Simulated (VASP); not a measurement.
# The crystal structure of CuTe

CuTe, orthorhombic, space group Pmmn (No. 59); a = 3.162 Å, b = 3.925 Å and c = 7.002 Å. Cell and atoms were relaxed with PBEsol+U in VASP.

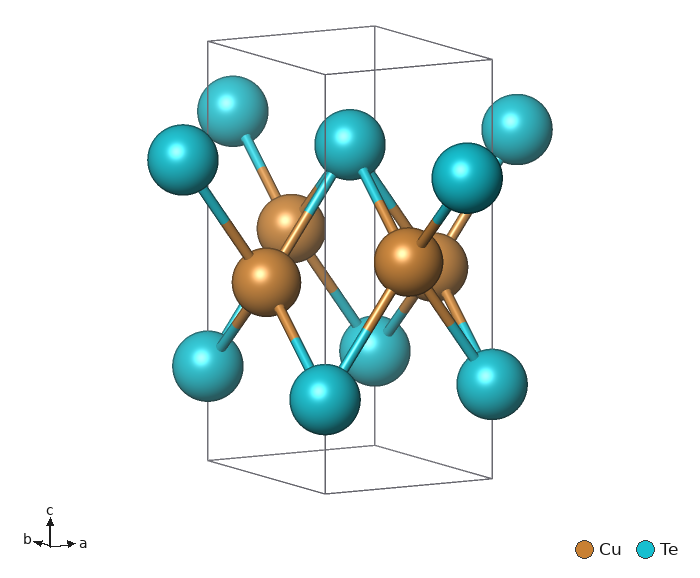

The frame is the conventional cell. Atoms beyond the cell are drawn where they complete the neighbours of those inside.

Each Cu has four Te neighbours, 2.58–2.68 Å away. Each Te is bound to four Cu. The bonds drawn link the atoms into layers; none run from one layer to the next.

The conventional cell holds 2 formula units in 86.9 Å³, which makes a density of 7.31 g/cm³.

The run (VASP, cell relaxation, PBEsol+U, spin-polarised, CuTe, 4 atoms, k-mesh 10×8×6, cutoff 450 eV) took 11 min on 8 MPI ranks of Intel Xeon Platinum 8488C (Sapphire Rapids), shared host.
